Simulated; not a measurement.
# H on the O site in LaOF: how the atoms around it move

H on the O site in LaOF, a crystal with space group P4/nmm: charge state −1, in a supercell of 24 atoms. The atoms were relaxed with PBEsol.

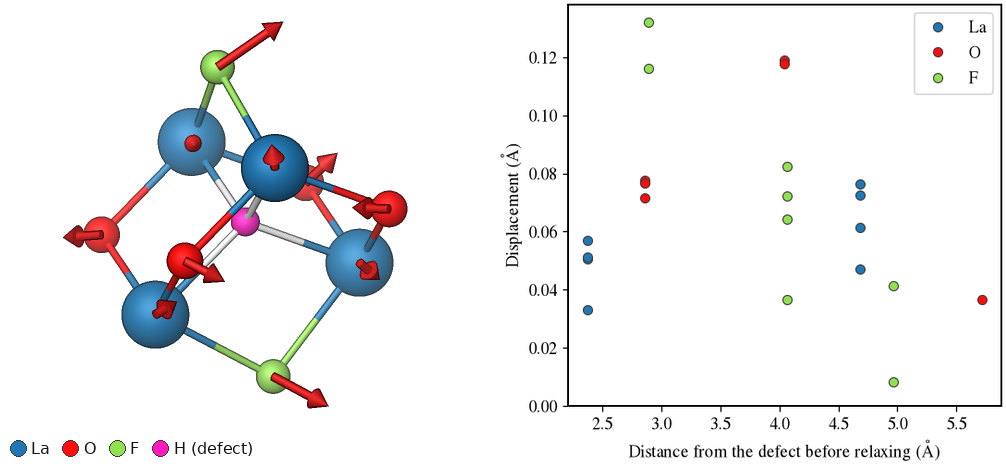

Left: the surroundings of the defect before relaxing, with arrows 11 times as long as the displacements. Right: how far each other atom moves.

The nearest neighbours of the H atom are four La. Some of them move toward it and others away: La from 2.37 Å to 2.34–2.42 Å. The largest displacement of another atom is 0.13 Å; beyond 4.0 Å, half the shortest distance between a defect and its periodic image, no atom moves by more than 0.09 Å.

The run (relaxation of atoms, PBEsol, La8HO7F8, 24 atoms, charge -1, k-mesh 1×1×1, cutoff 420 eV) took 45 s on 2 threads of Arm Neoverse V2, shared host.
